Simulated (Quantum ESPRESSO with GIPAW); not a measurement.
# NMR shielding of ZrO₂ under strain

ZrO₂, tetragonal, space group P4₂/mnm (No. 136). GIPAW with PBEsol, as programmed for Quantum ESPRESSO, gave the shielding tensors, with the atoms relaxed in each cell. The cell was strained along its z axis alone, from −1.5 to 1.5 %. Lines are parabolas through the points.

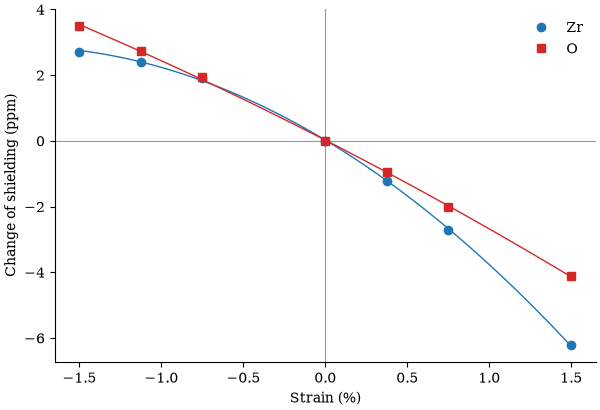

| strain (%) | mean bond at Zr (Å) | Zr (ppm) | O (ppm) |
| --- | --- | --- | --- |
| −1.5 | 2.095 | 1642.9 | −195.0 |
| −1.1 | 2.098 | 1642.6 | −195.8 |
| −0.8 | 2.101 | 1642.1 | −196.6 |
| 0.0 | 2.107 | 1640.2 | −198.5 |
| 0.4 | 2.110 | 1639.0 | −199.5 |
| 0.8 | 2.113 | 1637.5 | −200.5 |
| 1.5 | 2.119 | 1634.0 | −202.6 |

Zr moves more, by −3.0 ppm for 1 % of strain near zero. The shift changes the opposite way, as it counts down from a reference: δ = σ(reference) − σ. Zero strain is the given cell, which needn't be this functional's own rest cell. This is not the usual form of ZrO₂, which has the space group P2₁/c.

Unless a measurement is named, the values are calculated.

Measured cost of this study's runs, whether or not they are used above (PBEsol, ZrO2, 6 atoms, k-mesh 4×4×6, cutoff 55 Ry), all on 4 MPI ranks of Arm Neoverse N1, shared host:

| program | run | runs | wall time |
| --- | --- | --- | --- |
| Quantum ESPRESSO's pw.x | SCF | 7 | 1.8 to 2.3 min each |
| Quantum ESPRESSO's gipaw.x | NMR shieldings | 7 | 9.3 to 10 min each |

Each time is that of one step. Some steps read the files of earlier runs, which need not all be listed here.

[This study's Quantum ESPRESSO runs used a patched development version (8.0dev).]
